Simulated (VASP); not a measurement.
# Electron bands of CsAuBr₃, by element

CsAuBr₃ (space group I4/mmm, No. 139); a = 7.759 Å and c = 11.308 Å. An LDA calculation with spin–orbit coupling by VASP (4 × 4 × 4 k-points). The size of the dots shows how much of each state lies on each element, as shares of the weight projected on atoms.

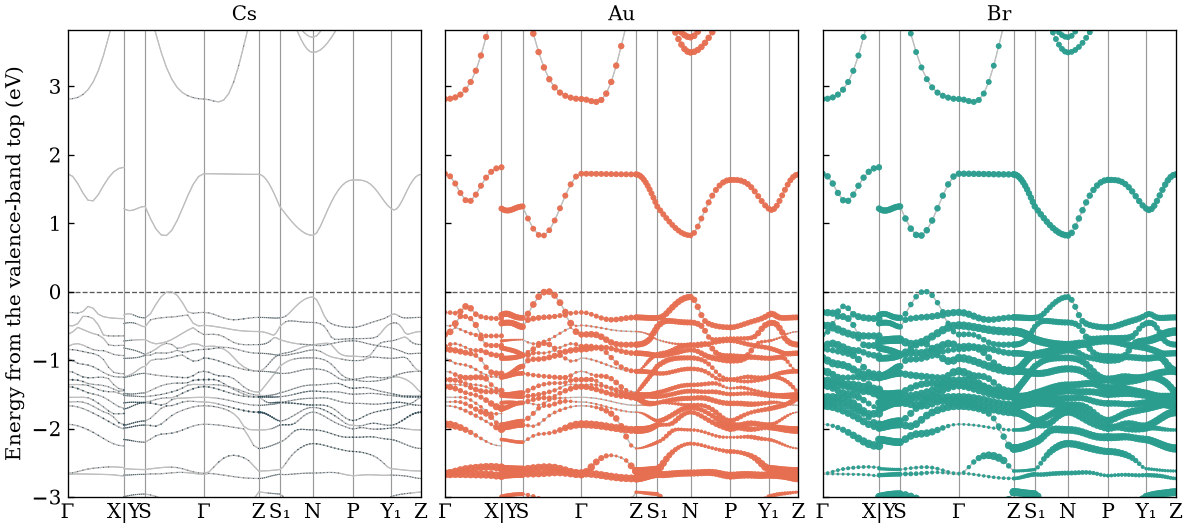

At the valence-band top, between S and Γ (about 45 % of the way from S), 60 % of the weight lies on Au and 40 % on Br. At the conduction-band bottom, between S and Γ (about 36 % of the way from S), 57 % of the weight lies on Br and 43 % on Au. Along this path the valence-band top lies between S and Γ (about 45 % of the way from S) and the conduction-band bottom between S and Γ (about 36 % of the way from S). The gap is 0.82 eV, only 7 meV less than the smallest vertical one. Another minimum, at N, lies only 2 meV higher. Gaps from LDA tend to fall short of measured ones, often by a third or more.

Run time: 15 min on 8 MPI ranks of Intel Xeon 6975P-C (Granite Rapids), shared host (VASP, SCF and bands, LDA, spin-orbit, CsAuBr3, 10 atoms, k-mesh 4×4×4, cutoff 400 eV).
